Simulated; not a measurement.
# AlLiH (doublet): wave-function methods side by side at scale of all distances = 1.321, cc-pVDZ, part 2 of 2

Gaussian basis; cc-pVDZ, core rule «outside noble gas», up to 6 orbitals frozen. The steps go on from the part before.

### 8 CCSDT(Q) on UHF

in.yaml

```yaml
crystal:
  periodic: [false, false, false]
  atoms:
    - {symbol: Al, position_ang: [0.000000, -0.109875, 0.642530]}
    - {symbol: Li, position_ang: [0.000000, 0.234356, -2.823496]}
    - {symbol: H, position_ang: [0.000000, 1.327403, 2.243619]}
basis:
  gaussian: {orbitals: cc-pVDZ}
magnetization: {spin_polarized: true, initial_magnetization: 1}
correlation: {method: ccsdt_q, electrons: outside_noble_gas}
```

Launch:

```
$ dft run in.yaml --threads 1 --pin off --events-out ev --progress --plain --max-ram 2393MiB
```

Log, cut to the lines that bear on the results:

```text
Functional definition: HF
  name "HF"
  cite "Fock, Z. Phys. 61, 126 (1930) doi:10.1007/BF01340294"
  parent pbe
[...]
667 factors; integrals over basis functions are off by at most 1.6e-7 eV
[...]
mean field -6799.11143498 eV, -249.8627366324 hartree, gradient 4.4e-6 eV, S^2 0.852556; 13 other end points of the search recorded, 0 dependent functions left out
determinant -6799.11143498 eV, -249.8627366324 hartree, with singles and doubles -6801.27355092 eV, -249.9421929274 hartree
determinant -6798.17215376 eV, -249.8282186842 hartree, with singles and doubles -6800.28620661 eV, -249.9059086935 hartree
determinant -6798.01137978 eV, -249.8223103495 hartree, with singles and doubles -6800.35978833 eV, -249.9086127718 hartree
determinant -6797.90395670 eV, -249.8183626240 hartree, with singles and doubles -6800.09935789 eV, -249.8990421294 hartree
determinant -6797.46480656 eV, -249.8022241538 hartree, with singles and doubles -6799.06390578 eV, -249.8609899664 hartree
determinant -6797.19443470 eV, -249.7922881712 hartree, with singles and doubles -6799.35353538 eV, -249.8716336578 hartree
6 core orbitals not correlated: weight in the atoms' cores, before any rotation towards them, 1.000 or more for the frozen orbitals, at most 0.000 for the correlated occupied ones
reference -6799.11143498 eV, -249.8627366324 hartree; 3, 2 occupied and 28, 29 virtual orbitals, 667 factors
second order -1.45269177 eV of doubles, -0.00000000 eV of singles
cycle   1  -1.84483966 eV  change   -3.9e-1 eV  update   8.3e-2
[...]
cycle  25  -2.24287864 eV  change    6.0e-8 eV  update   6.2e-7
perturbative correction -0.00215403 eV, -0.0000791593 hartree
Total energy: -6801.35646766 eV, -249.9452400614 hartree
```

Wall time 6.5 s (1 thread of Intel Xeon at 2.60GHz, shared host).

From the report: ⟨S²⟩ of the determinant 0.853 (pure doublet: 0.75); correlation -2.2450 eV; T1 0.053; largest double amplitude 0.10.

### 9 CASSCF and MRCISD+Q, 3 electrons in 3 orbitals

in.yaml, as its differences from that of step 8:

```diff
@@ -8,3 +8,3 @@
   gaussian: {orbitals: cc-pVDZ}
-magnetization: {spin_polarized: true, initial_magnetization: 1}
-correlation: {method: ccsdt_q, electrons: outside_noble_gas}
+magnetization: {spin_polarized: false, initial_magnetization: 1}
+correlation: {method: fic_mrcisd_q, electrons: outside_noble_gas, active_space: {window: {electrons: 3, orbitals: 3}}}
```

Launched as before.

Log, cut to the lines that bear on the results:

```text
Functional definition: HF
  name "HF"
  cite "Fock, Z. Phys. 61, 126 (1930) doi:10.1007/BF01340294"
  parent pbe
[...]
354 factors; integrals over basis functions are off by at most 1.3e-3 eV
[...]
mean field -6799.02975872 eV, -249.8597350851 hartree, gradient 1.6e-6 eV, S^2 0.750000; 6 other end points of the search recorded, 0 dependent functions left out
reference -6799.02975872 eV, -249.8597350851 hartree; 9, 8 occupied and 28, 29 virtual orbitals, 354 factors
state -6799.60919366 eV, -249.8810289265 hartree
contracted CI cycle   1: correlation 0.00000000 eV, 0.0000000000 hartree, residual 6.88e0 eV
contracted CI cycle   2: correlation -1.52228816 eV, -0.0559430580 hartree, residual 1.55e0 eV
contracted CI cycle   3: correlation -1.61828801 eV, -0.0594709875 hartree, residual 6.67e-1 eV
contracted CI cycle   4: correlation -1.63383688 eV, -0.0600423980 hartree, residual 3.09e-1 eV
[...]
contracted CI cycle   6: correlation -1.74084668 eV, -0.0639749357 hartree, residual 5.12e-2 eV
contracted CI cycle   7: correlation -1.74095898 eV, -0.0639790624 hartree, residual 2.39e-2 eV
contracted CI cycle   8: correlation -1.74098504 eV, -0.0639800203 hartree, residual 1.19e-2 eV
contracted CI cycle   9: correlation -1.74099124 eV, -0.0639802482 hartree, residual 6.13e-3 eV
contracted CI cycle  10: correlation -1.74099287 eV, -0.0639803079 hartree, residual 2.79e-3 eV
contracted CI cycle  11: correlation -1.74099319 eV, -0.0639803198 hartree, residual 1.33e-3 eV
contracted CI cycle  12: correlation -1.74099327 eV, -0.0639803225 hartree, residual 6.02e-4 eV
contracted CI cycle  13: correlation -1.74099329 eV, -0.0639803232 hartree, residual 3.33e-4 eV
state -6799.44703022 eV, -249.8750695300 hartree; corrected -6801.34350448 eV, -249.9447636736 hartree
state -6799.60919366 eV, -249.8810289265 hartree; corrected -6801.39609750 eV, -249.9466964314 hartree
Total energy: -6801.39609750 eV, -249.9466964314 hartree
```

Wall time 1.1 s (1 thread of Intel Xeon at 2.60GHz, shared host).

From the report: 9 determinants; active occupations 1.94, 1.00, 0.06.

### 10 CASSCF and NEVPT2, 3 electrons in 3 orbitals

in.yaml, as its differences from that of step 9:

```diff
@@ -9,2 +9,2 @@
 magnetization: {spin_polarized: false, initial_magnetization: 1}
-correlation: {method: fic_mrcisd_q, electrons: outside_noble_gas, active_space: {window: {electrons: 3, orbitals: 3}}}
+correlation: {method: sc_nevpt2, electrons: outside_noble_gas, active_space: {window: {electrons: 3, orbitals: 3}}}
```

Launched as before.

Log, cut to the lines that bear on the results:

```text
Functional definition: HF
  name "HF"
  cite "Fock, Z. Phys. 61, 126 (1930) doi:10.1007/BF01340294"
  parent pbe
[...]
354 factors; integrals over basis functions are off by at most 1.3e-3 eV
[...]
mean field -6799.02975872 eV, -249.8597350851 hartree, gradient 1.6e-6 eV, S^2 0.750000; 6 other end points of the search recorded, 0 dependent functions left out
reference -6799.02975872 eV, -249.8597350851 hartree; 9, 8 occupied and 28, 29 virtual orbitals, 354 factors
state -6799.60919366 eV, -249.8810289265 hartree
state -6799.60919366 eV, -249.8810289265 hartree; corrected -6800.70769630 eV, -249.9213981537 hartree
state -6799.44703022 eV, -249.8750695300 hartree
state -6799.44703022 eV, -249.8750695300 hartree; corrected -6800.59480034 eV, -249.9172493037 hartree
state -6799.60919366 eV, -249.8810289265 hartree; corrected -6800.70769630 eV, -249.9213981537 hartree
Total energy: -6800.70769630 eV, -249.9213981537 hartree
```

Wall time 0.66 s (1 thread of Intel Xeon at 2.60GHz, shared host).

From the report: 9 determinants; active occupations 1.94, 1.00, 0.06.

### 11 Full CI

in.yaml, as its differences from that of step 10:

```diff
@@ -9,2 +9,2 @@
 magnetization: {spin_polarized: false, initial_magnetization: 1}
-correlation: {method: sc_nevpt2, electrons: outside_noble_gas, active_space: {window: {electrons: 3, orbitals: 3}}}
+correlation: {method: fci, electrons: outside_noble_gas}
```

The command is unchanged.

Log, cut to the lines that bear on the results:

```text
Functional definition: HF
  name "HF"
  cite "Fock, Z. Phys. 61, 126 (1930) doi:10.1007/BF01340294"
  parent pbe
[...]
667 factors; integrals over basis functions are off by at most 1.6e-7 eV
[...]
mean field -6799.02976027 eV, -249.8597351421 hartree, gradient 1.6e-6 eV, S^2 0.750000; 6 other end points of the search recorded, 0 dependent functions left out
[...]
6 core orbitals not correlated: weight in the atoms' cores, before any rotation towards them, 1.000 or more for the frozen orbitals, at most 0.000 for the correlated occupied ones
reference -6799.02976027 eV, -249.8597351421 hartree; 3, 2 occupied and 28, 29 virtual orbitals, 667 factors
state -6801.35675946 eV, -249.9452507851 hartree
Total energy: -6801.35675946 eV, -249.9452507851 hartree
```

It took 12 s on 1 thread of Intel Xeon at 2.60GHz, shared host; peak memory 0.28 GiB.

From the report: 1,050,918 determinants, symmetry A'.

### 12 Natural occupations

Natural occupations of the FCI state about the gap (report; correlated orbitals 1 to 10): 1.925, 1.862, 0.984, 0.071, 0.048, 0.047, 0.013, 0.010, 0.008, 0.007. The count of effectively unpaired electrons, Σ n²(2 − n)², is 1.12; a single determinant of this spin has 1.

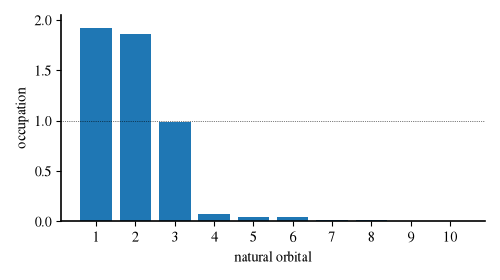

Natural occupations of the FCI state.

### 13 All levels against the top one

The yardstick is full CI for this spin, exact in this basis with these frozen cores. Rows without a time are mean-field rows or come out of runs for another level: lower rungs of the coupled-cluster runs, CASSCF and MRCISD of the multireference runs, or the Hartree-Fock search. The times of RCCSD(T), UCCSD(T) include forces.

```
       method  energy from the lowest ROHF (meV)  from FCI (meV)    time
          ROHF                               0.0         +2327.0        
          UHF                             -81.7         +2245.3        
         RMP2                           -1551.2          +775.8        
         UMP2                           -1534.3          +792.7        
         CISD                           -2145.0          +182.0  0.57 s
        RCCSD                           -2237.7           +89.3        
        UCCSD                           -2240.0           +87.0        
     RCCSD(T)                           -2297.5           +29.5   2.1 s
     UCCSD(T)                           -2297.8           +29.2   2.6 s
      BCCD(T)                           -2297.7           +29.3   1.7 s
       RCCSDT                           -2324.3            +2.7        
       UCCSDT                           -2324.6            +2.4        
    RCCSDT(Q)                           -2326.4            +0.6   5.5 s
    UCCSDT(Q)                           -2326.7            +0.3   6.5 s
  CASSCF pair                            -579.4         +1747.6        
  NEVPT2 pair                           -1677.9          +649.1  0.66 s
  MRCISD pair                           -2218.0          +109.0        
MRCISD+Q pair                           -2366.3           -39.3   1.1 s
          FCI                           -2327.0               0    12 s
```

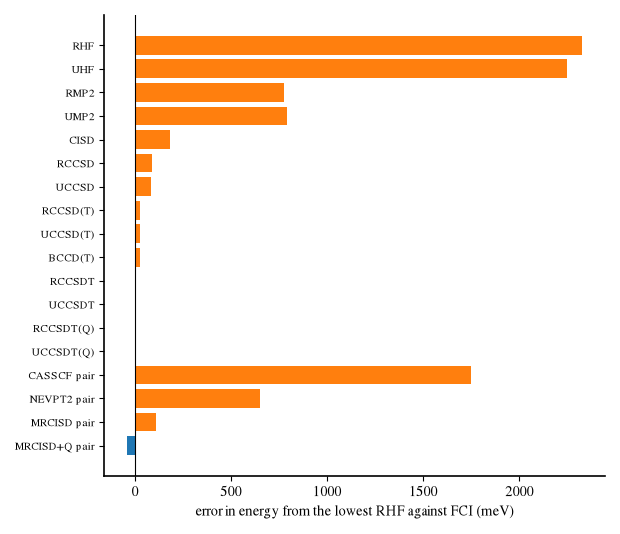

Deviations from FCI, method by method.

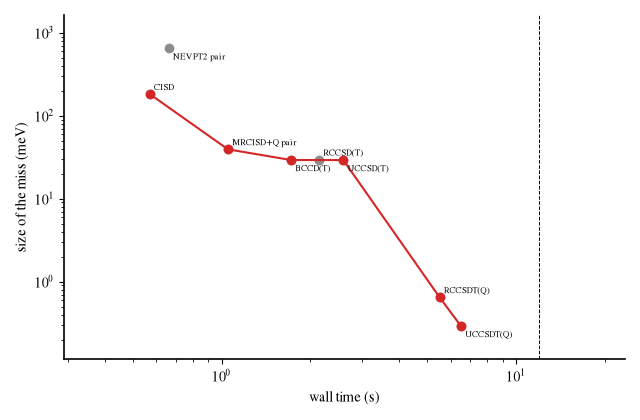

Miss against cost. Red marks the levels that no quicker level drawn beats (of those quicker than the yardstick), and the dashed line is the time of FCI. Times are from a shared host.

### 14 Summary of results

This closing draws on all 2 parts.

```
                         quantity                                                                             value
          FCI from the ROHF energy                                                                        -2.3270 eV
                    RMP2 from FCI                                                                        +775.8 meV
                    UMP2 from FCI                                                                        +792.7 meV
                   RCCSD from FCI                                                                         +89.3 meV
                RCCSD(T) from FCI                                                                         +29.5 meV
                UCCSD(T) from FCI                                                                         +29.2 meV
               RCCSDT(Q) from FCI                                                                          +0.6 meV
               UCCSDT(Q) from FCI                                                                          +0.3 meV
             NEVPT2 pair from FCI                                                                        +649.1 meV
           MRCISD+Q pair from FCI                                                                         -39.3 meV
levels within 1 kcal/mol (43 meV)  RCCSD(T), UCCSD(T), BCCD(T), RCCSDT, UCCSDT, RCCSDT(Q), UCCSDT(Q), MRCISD+Q pair
                    T1 diagnostic                                                                             0.062
   effectively unpaired electrons                                                                              1.12
```

**Reading.** RCCSD(T) lands +29.5 meV from the yardstick (1.3 % of the correlation energy). MRCISD+Q pair falls below full CI: the +Q correction isn't variational, and the cores differ from full CI's. The occupations are near whole numbers, but T1 = 0.062 shows that the orbitals relax strongly. Of the multireference levels listed MRCISD+Q pair comes nearest in total energy (-39.3 meV), which doesn't show that its space is the better one. These misses are within one basis, not against nature; the frozen cores of restricted and unrestricted runs differ, which can shift their rows.

Levels on UHF freeze UHF's core orbitals, full CI those of ROHF, so the U rows can settle a little off it for that reason alone.

With open shells the CI space here admits some higher excitations, so it is larger than plain CISD.

UCCSDT(Q) reaches 0.3 meV from the reference in 6.5 s, where FCI took 12 s; the quickest level in the cost chart, CISD, takes 0.57 s and misses by 182.0 meV.
